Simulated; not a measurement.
## BeS (F-43m): thermal expansion from first principles

Wanted: α(T), C_P(T) and B(T) of BeS in the quasi-harmonic approximation.

Experimental results on record:
- heat capacity C_P per formula unit 34.2 J/mol/K and bulk modulus 105 GPa near room temperature (given in “High-Throughput Prediction of Finite-Temperature Properties using the Quasi-Harmonic Approximation”, 2016, arXiv:1603.06924)

Main program and level: unnamed code; DFT RPBE, scalar-relativistic, plane waves, PAW.

The database entry behind the starting cell differs from later determinations by our own check (0.1 to 0.3 % short, probably kX units), so it need not match the best structure at ambient conditions.

## (1) Starting point

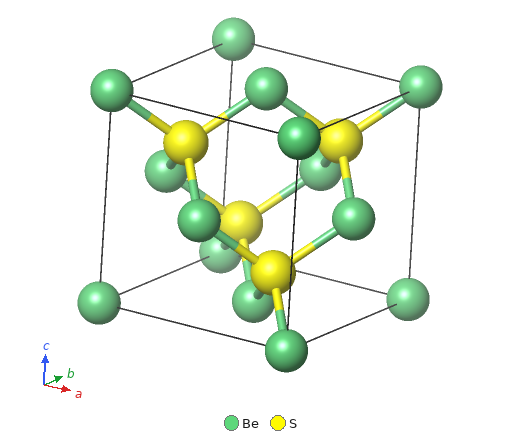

The cell as given, from a free direction (beryllium green, sulfur yellow). This picture shows the conventional cell, with its axes. Bonds to atoms that aren't drawn are left out. Some periodic images of atoms are drawn too.

## (2) A first coarse run

A cheap single point shows whether the cell is a metal or an insulator and how far it is from rest; that sets the k-mesh and the occupations of what follows.

input.yaml

```yaml
crystal:
  lattice:
    - [0.0, 2.425, 2.425]
    - [2.425, 0.0, 2.425]
    - [2.425, 2.425, 0.0]
  atoms:
    - { symbol: Be, position: [0.0, 0.0, 0.0] }
    - { symbol: S, position: [0.25, 0.25, 0.25] }
kpoints:
  mp_grid: { grid: [6, 6, 6] }
hamiltonian:
  xc: rpbe
scf:
  occupations: { method: gaussian, width: 0.1 }
output:
  forces: true
  stress: true
  eigenvalues: true
```

The run is started by

```bash
dft run input.yaml --threads 4 --pin off --max-ram 8192MiB --backend cpu --events-out ev --progress --plain --runs-dir out
```

Numbers of over 12 decimals in the logs are rounded to 6 here.

The program printed:

```text
Engine: dft, aarch64-unknown-linux-gnu
Pseudopotentials: kind: paw
Pseudopotential: Be, paw, valence charge 2, recommended cutoff 420 eV (normal), Be.paw
Pseudopotential: S, paw, valence charge 6, recommended cutoff 420 eV (normal), S.paw
Functional definition: RPBE
  parameter kappa = 0.804
  parameter beta = 0.066725
  exchange = rpbe_x(kappa = kappa, mu = beta*pi^2/3)
  correlation = pbe_c(beta = beta)
Crystal: 2 atoms, lattice volume = 28.521 Å³
Basis set: ecut = 420 eV, 537 PW (Γ), exchange–correlation on 48×48×48 points (8 copies of the dense FFT grid, shifted against one another)
Bands: 8, of which v1, the nominal top of the filled ones, is band 4 counted from 1 (3 counted from 0)
Symmetry: 24 space group operations
Space group: F-43m (ITA 216), of the structure as read, at distance tolerance 3.1e-5 Å
k-points: 16 of 216 (time reversal used)
Non-local potential: Be, projectors of the file, l = 0: 2, l = 1: 2, l = 2: 1
Non-local potential: S, projectors of the file, l = 0: 2, l = 1: 2, l = 2: 2
PAW form: soft (Blöchl's): semilocal exchange-correlation on the pseudo side does not see the compensation charge
PAW frozen core: Be, regenerated for the run's functional, and the local potential with it (the file was generated under x = pbe(κ = 0.804, μ = 0.219515), c = pbe(β = 0.066725))
PAW frozen core: S, regenerated for the run's functional, and the local potential with it (the file was generated under x = pbe(κ = 0.804, μ = 0.219515), c = pbe(β = 0.066725))
PAW one-centre angular grid: Be, 110 points (default); XC on 64 Gauss nodes
PAW one-centre angular grid: S, 110 points (default); XC on 64 Gauss nodes
Initial density: superposition of atomic densities (neutral atoms: chi_scale 0, normalization atom), corrected by the library's trained network
Initial wavefunctions: pseudopotential atomic-orbital guess
Functional: x = rpbe, c = pbe(β = 0.066725)
SCF iter   1: F=—  HF=-1001.293897 eV  |F-HF|=—  |Δ(HF+E_count)|=         —  Δρ=2.32e-3  dr2=1.18e-3  ethr=1.77e-3  ⟨swp⟩=5.1  Hψ=1042  notcnv=0
preconditioner: auto → none  [insulator: Δε(μ)=3.222 eV  Ē_g=12.864 eV  σ=0.100 eV  W_gap=1.00  n_scr=0 (ndim 8)  ℏωp=19.7 eV  f_vac=0.000  D(μ)=0.00/eV (n_scr^D=0)  ε∞_Penn≈3.3]
SCF iter   2: F=—  HF=-1001.293333 eV  |F-HF|=—  |Δ(HF+E_count)|=   5.64e-4  Δρ=1.14e-3  dr2=1.86e-4  ethr=1.48e-5  ⟨swp⟩=1.8  Hψ=284  notcnv=0
SCF iter   3: F=—  HF=-1001.293501 eV  |F-HF|=—  |Δ(HF+E_count)|=   1.68e-4  Δρ=4.09e-4  dr2=3.16e-5  ethr=2.32e-6  ⟨swp⟩=2.6  Hψ=188  notcnv=0
SCF iter   4: F=—  HF=-1001.293587 eV  |F-HF|=—  |Δ(HF+E_count)|=   8.56e-5  Δρ=5.22e-5  dr2=9.20e-7  ethr=3.94e-7  ⟨swp⟩=2.6  Hψ=191  notcnv=0
iter 5 did not close the SCF: its close was put off for the readings that it lacked (scf_convergence_deferred on its scf_iter line)
SCF iter   5: F=-1001.293588 eV  HF=-1001.293588 eV  |F-HF|=3.19e-8  |Δ(HF+E_count)|=   7.38e-7  Δρ=8.48e-6  dr2=1.25e-8  ethr=1.15e-8  ⟨swp⟩=2.0  Hψ=190  notcnv=0
SCF iter   6: F=-1001.293588 eV  HF=-1001.293588 eV  |F-HF|=8.84e-11  |Δ(HF+E_count)|=   3.83e-8  Δρ=4.75e-7  dr2=5.52e-11  ethr=1.56e-10  ⟨swp⟩=2.0  Hψ=433  notcnv=0
SCF 1 converged in 6 iterations: F = -1001.293588 eV  dr2 = 5.52e-11
  greatest PAW one-centre occupation: 0.855 electrons in one spin orbital (limit 2), on the S atom at site 1 (counted from 0), in its partial waves of l = 0
SCF converged after 6 iterations
Free energy (F): -1001.293588 eV
Harris-Foulkes:  -1001.293588 eV  (|F-HF|=8.84e-11)
Internal energy: -1001.293588 eV  (E = F + TS)
E sigma→0 (E₀):  -1001.293588 eV
Fermi energy:    7.034885 eV
--- Per-component energies (eV) ---
  E_band       = 2.245169
  E_kinetic    = 128.288250
  E_local      = -115.106934  (includes V_loc(G=0)·N_el)
  E_nonlocal   = 32.192729
  E_hartree    = 35.793032
  E_xc         = -117.553903
  E_vxc        = -108.754354  (∫ρ·V_xc dr)
  E_paw        = -664.043341  (= ΣΔE_a)
  E_vpaw       = -5.960623  (= ΣTr[D̂ρ^β])
  E_aug_tail   = 0.000001  (compensation charges beyond the density's cutoff)
  E_ewald      = -300.820390
  E_core_change = -0.043034  (= ΣΔE_core)
  E_smearing   = -0.000000  (= −TS)
  E_closure    = 0.000000  (closes the sum)
  Σ components = -1001.293588   (vs F -1001.293588, Δ=0.00e0)
--- Forces (eV/Å), atoms counted from 1 ---
  atom   1  Be     0.00000000    -0.00000000    -0.00000000
  atom   2  S      0.00000000    -0.00000000     0.00000000
  max |Σ_I F_I| component: 3.48e-16 eV/Å
--- Stress (GPa, compression-positive) ---
        3.958993      -0.000000      -0.000000
        0.000000       3.958993       0.000000
       -0.000000       0.000000       3.958993
  P = ⅓ Tr σ = 3.9590 GPa (39.590 kbar)
--- Band table (eV; the first three rows and the last of 16) ---
  k-point 0: bands = ["-8.2627", "5.4215", "5.4215", "5.4215", "11.1369", "11.1369", "11.1369", "11.4615"]
  k-point 1: bands = ["-7.9528", "3.5490", "5.0979", "5.0979", "11.0999", "11.6993", "11.6993", "13.3890"]
  k-point 2: bands = ["-7.1803", "0.8885", "4.5969", "4.5969", "11.0168", "12.1203", "12.1203", "15.9619"]
  k-point 15: bands = ["-6.0757", "0.8342", "2.0239", "2.2593", "10.6642", "12.1363", "15.5224", "15.9159"]
```

Run time: 0.25 s. Hardware: 4 threads of Arm Neoverse V2, shared host; peak memory 0.16 GiB.

A gap read on the k-mesh alone can miss the band edges.

Numbers from this step:

```
pressure          : 3.959 GPa
gap on the k-mesh : 3.227 eV
volume per atom   : 14.26 Å³
```

The start is under 4.0 GPa at this level and looks like an insulator or semiconductor on this mesh.

## (3) Relaxation

Phonons are second derivatives about a minimum, so cell and atoms are relaxed first, inside the symmetry of the start.

input.yaml, the sections that differ from step 2:

```yaml
kpoints:
  mp_grid: { grid: [8, 8, 8] }
scf:
  occupations: { method: gaussian, width: 0.02 }
relax:
  adjacent_minimum: "off"
  f_tol: 0.005
  max_steps: 80
  cell: { stress_tol: 0.05 }
# crystal, hamiltonian, output: as in step 2
```

The program printed:

```text
[...]
Crystal: 2 atoms, lattice volume = 28.521 Å³
Basis set: ecut = 420 eV, 537 PW (Γ), exchange–correlation on 48×48×48 points (8 copies of the dense FFT grid, shifted against one another)
Bands: 8, of which v1, the nominal top of the filled ones, is band 4 counted from 1 (3 counted from 0)
Symmetry: 24 space group operations
[...]
k-points: 29 of 512 (time reversal used)
[...]
SCF iter   1: F=—  HF=-1001.296501 eV  |F-HF|=—  |Δ(HF+E_count)|=         —  Δρ=2.29e-3  dr2=1.15e-3  ethr=1.77e-3  ⟨swp⟩=5.4  Hψ=1930  notcnv=0
[...]
SCF iter   6: F=-1001.296131 eV  HF=-1001.296131 eV  |F-HF|=1.20e-10  |Δ(HF+E_count)|=   3.28e-8  Δρ=3.91e-7  dr2=3.41e-11  ethr=1.67e-10  ⟨swp⟩=2.0  Hψ=796  notcnv=0
SCF 1 converged in 6 iterations: F = -1001.296131 eV  dr2 = 3.41e-11
[...]
relax step   1: F+E_penalty+E_count = -1001.29613142 eV  Δ(F+E_penalty+E_count) = +0.000e0 eV  max|allowed force component| = 1.561e-16 eV/Å  Δτ_max = 0.0000 Å  P = +3.921 GPa  Ω = 28.521 Å³  (6 SCF iters, dr2 threshold 1.00e-7 eV, accepted)
Crystal: 2 atoms, lattice volume = 29.199 Å³
[...]
iter 1 solved again at ethr=1.54e-5 eV; its pass at ethr=3.10e-3 eV (dr2=1.23e-3 eV) is discarded
[...]
SCF iter   5: F=-1001.307688 eV  HF=-1001.307688 eV  |F-HF|=1.10e-8  |Δ(HF+E_count)|=   1.08e-6  Δρ=3.47e-6  dr2=3.66e-9  ethr=2.50e-9  ⟨swp⟩=5.6  Hψ=1199  notcnv=0
SCF 2 converged in 5 iterations: F = -1001.307688 eV  dr2 = 3.66e-9
[...]
relax step   2: F+E_penalty+E_count = -1001.30768820 eV  Δ(F+E_penalty+E_count) = -1.156e-2 eV  max|allowed force component| = 1.156e-17 eV/Å  Δτ_max = 0.0000 Å  P = +1.615 GPa  Ω = 29.199 Å³  energy of the carried Pulay correction = -5.957e-5 eV  (5 SCF iters, dr2 threshold 2.00e-7 eV, accepted)
Crystal: 2 atoms, lattice volume = 29.693 Å³
Basis set: ecut = 420 eV, 561 PW (Γ), exchange–correlation on 48×48×48 points (8 copies of the dense FFT grid, shifted against one another)
[...]
SCF iter   5: F=-1001.310238 eV  HF=-1001.310238 eV  |F-HF|=2.83e-9  |Δ(HF+E_count)|=   6.31e-7  Δρ=2.72e-6  dr2=2.29e-9  ethr=2.50e-9  ⟨swp⟩=5.1  Hψ=1186  notcnv=0
SCF 3 converged in 5 iterations: F = -1001.310238 eV  dr2 = 2.29e-9
[...]
relax step   3: F+E_penalty+E_count = -1001.31023800 eV  Δ(F+E_penalty+E_count) = -2.550e-3 eV  max|allowed force component| = 3.701e-17 eV/Å  Δτ_max = 0.0000 Å  P = +0.086 GPa  Ω = 29.693 Å³  energy of the carried Pulay correction = -1.021e-4 eV  (5 SCF iters, dr2 threshold 2.00e-7 eV, accepted)
[...]
relax step   4: F+E_penalty+E_count = -1001.31024341 eV  Δ(F+E_penalty+E_count) = -5.412e-6 eV  max|allowed force component| = 5.204e-17 eV/Å  Δτ_max = 0.0000 Å  P = +0.002 GPa  Ω = 29.721 Å³  energy of the carried Pulay correction = -1.046e-4 eV  (3 SCF iters, dr2 threshold 1.86e-8 eV, accepted)
[...]
SCF iter   1: F=—  HF=-1001.310331 eV  |F-HF|=—  |Δ(HF+E_count)|=         —  Δρ=2.11e-5  dr2=1.88e-8  ethr=9.97e-7  ⟨swp⟩=2.3  Hψ=2548  notcnv=0
eigensolver tolerance schedule: the retry pair's looser diagonalisation over-reported the residual by 4230.13 of it (diagonalisation noise at an unbounded share of the residual, at the tolerance the schedule requests for it); recorded, not acted on — ethr = c·dr2/N_el stays at c = 1.0e-1
[...]
SCF iter   2: F=—  HF=-1001.310360 eV  |F-HF|=—  |Δ(HF+E_count)|=   2.85e-5  Δρ=1.10e-5  dr2=4.67e-9  ethr=2.36e-10  ⟨swp⟩=2.6  Hψ=387  notcnv=0
[...]
SCF iter   4: F=-1001.310360 eV  HF=-1001.310360 eV  |F-HF|=3.15e-11  |Δ(HF+E_count)|=  6.65e-10  Δρ=2.95e-7  dr2=9.71e-12  ethr=1.00e-12  ⟨swp⟩=6.0  Hψ=897  notcnv=0
SCF 5 converged in 4 iterations: F = -1001.310360 eV  dr2 = 9.71e-12
relax step   5: F+E_penalty+E_count = -1001.31035972 eV  Δ(F+E_penalty+E_count) = -1.163e-4 eV  max|allowed force component| = 1.098e-17 eV/Å  Δτ_max = 0.0000 Å  P = +0.007 GPa  Ω = 29.721 Å³  stress off target by 6.54e-3 GPa  SCF on the basis re-selected at this cell (its energy is not comparable with the rows above)  (4 SCF iters)
basis re-selected at this cell: Δ(F+E_penalty+E_count) = -1.163e-4 eV, ΔP = +0.004 GPa vs the last step (what re-selecting the basis moved, of the pressure what is left beyond the Pulay correction that the steps carried, after the strain that the cell walked since its last selection, with what the two solves' SCF thresholds leave and, on support functions, any second-order correction that the steps lacked; it is no m [...]
SCF converged after 4 iterations
Free energy (F): -1001.310360 eV
[...]
Internal energy: -1001.310360 eV  (E = F + TS)
E sigma→0 (E₀):  -1001.310360 eV
Fermi energy:    6.616645 eV
[...]
--- Stress (GPa, compression-positive) ---
        0.006536      -0.000000      -0.000000
       -0.000000       0.006536       0.000000
       -0.000000      -0.000000       0.006536
  P = ⅓ Tr σ = 0.0065 GPa (0.065 kbar)
--- Band table (eV; the first three rows and the last of 29) ---
[...]
--- Relaxed structure (4 steps of the walk, 4 accepted, 1 SCFs on fresh bases) ---
  F+E_penalty+E_count = -1001.31035972 eV   max|allowed force component| = 1.098e-17 eV/Å   (the final SCF, on the basis selected at the relaxed cell)
  cell:  # Å, volume = 29.7209 Å³
    - [0, 2.458541, 2.458541]
    - [2.458541, 0, 2.458541]
    - [2.458541, 2.458541, 0]
  atoms:
    - { symbol: Be, position: [0, 0, 0] }
    - { symbol: S, position: [0.250000, 0.250000, 0.250000] }
```

It took 1.4 s on 4 threads; peak memory 0.19 GiB.

Relaxation path:

| step | energy less that of the first step (eV) | largest force component (eV/Å) | pressure (GPa) | volume (Å³) |
| --- | --- | --- | --- | --- |
| 1 | 0.0000 | 0.0000 | 3.92 | 28.52 |
| 2 | -0.0116 | 0.0000 | 1.62 | 29.20 |
| 3 | -0.0141 | 0.0000 | 0.09 | 29.69 |
| 4 | -0.0141 | 0.0000 | 0.00 | 29.72 |
| 5* | -0.0142 | 0.0000 | 0.01 | 29.72 |

Relaxation steps marked * repeat the geometry before them on a plane-wave basis chosen anew for their cell, so energy and pressure can jump there.

The run keeps the 24 symmetry operations that it works with, so distortions that break them were not tested.

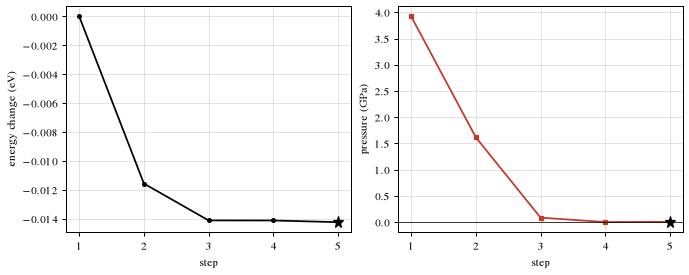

Energy and pressure along the relaxation. Stars mark steps on a basis chosen anew.

| conventional cell, symmetrised | before | after | change |
| --- | --- | --- | --- |
| a (Å) | 4.850 | 4.917 | +1.4 % |
| b (Å) | 4.850 | 4.917 | +1.4 % |
| c (Å) | 4.850 | 4.917 | +1.4 % |
| volume (Å³/atom) | 14.26 | 14.86 | +4.2 % |

The relaxed structure:

```cif
data_structure
_symmetry_space_group_name_H-M 'P 1'
_symmetry_Int_Tables_number 1
_cell_length_a 3.4769
_cell_length_b 3.4769
_cell_length_c 3.4769
_cell_angle_alpha 60.000
_cell_angle_beta 60.000
_cell_angle_gamma 60.000
_cell_volume 29.72
loop_
_atom_site_label
_atom_site_type_symbol
_atom_site_fract_x
_atom_site_fract_y
_atom_site_fract_z
_atom_site_occupancy
Be1 Be 0.00000 0.00000 0.00000 1
S2 S 0.25000 0.25000 0.25000 1
```

Numbers from this step:

```yaml
pressure: 0.006536 GPa
gap_on_the_k_mesh: 3.322 eV
volume_per_atom: 14.86 Å³
```

The relaxation ends with a pressure of 0.01 GPa.

## (4) Relaxing to small residual forces and stress

The thresholds are tightened for a last relaxation ahead of the phonons, and where mesh or smearing change with them the cell follows.

input.yaml, the sections that differ from step 3:

```yaml
crystal:
  lattice:
    - [0.0, 2.4585412168, 2.4585412168]
    - [2.4585412168, 0.0, 2.4585412168]
    - [2.4585412168, 2.4585412168, 0.0]
  atoms:
    - { symbol: Be, position: [0.0, 0.0, 0.0] }
    - { symbol: S, position: [0.25, 0.25, 0.25] }
scf:
  occupations: { method: fixed }
relax:
  adjacent_minimum: "off"
  f_tol: 0.001
  max_steps: 60
  cell: { stress_tol: 0.01 }
# kpoints, hamiltonian, output: as in step 3
```

The program printed:

```text
[...]
Crystal: 2 atoms, lattice volume = 29.721 Å³
Basis set: ecut = 420 eV, 561 PW (Γ), exchange–correlation on 48×48×48 points (8 copies of the dense FFT grid, shifted against one another)
Bands: 8, of which v1, the nominal top of the filled ones, is band 4 counted from 1 (3 counted from 0)
Symmetry: 24 space group operations
[...]
k-points: 29 of 512 (time reversal used)
[...]
P = ⅓ Tr σ = 0.0065 GPa (0.065 kbar)
--- Band table (eV; the first three rows and the last of 29) ---
[...]
--- Relaxed structure (1 steps of the walk, 1 accepted, 1 SCFs on fresh bases) ---
[...]
cell:  # Å, volume = 29.7209 Å³
    - [0.0, 2.4585412168, 2.4585412168]
    - [2.4585412168, 0.0, 2.4585412168]
    - [2.4585412168, 2.4585412168, 0.0]
  atoms:
    - { symbol: Be, position: [0.0, 0.0, 0.0] }
    - { symbol: S, position: [0.250000, 0.250000, 0.250000] }
[key lines of the parts left out:]
SCF converged after 6 iterations
Free energy (F): -1001.310360 eV
Fermi energy:    4.955715 eV
```

Elapsed: 0.64 s, on 4 threads; peak memory 0.18 GiB.

Little changed from the start: no atom moved by 0.005 Å and no cell edge by 0.1 %.

Numbers from this step:

| Property | Result |
| --- | --- |
| pressure | 0.006546 GPa |

The residual pressure is 0.0065 GPa, small enough for phonons.

(Continued in part 2 of 2.)

[Logs are printed without paths, hosts, clocks, repeated set-up lines and the standing remarks that a program may print on its own settings, such as how far it seeks lower states.]

[Hosts, paths, dates, database ids (printed as entryN), source tags and the programs' standing remarks are cut or masked in the printed files.]

[A step with changed settings may run another functional than the one named; its input shows which.]
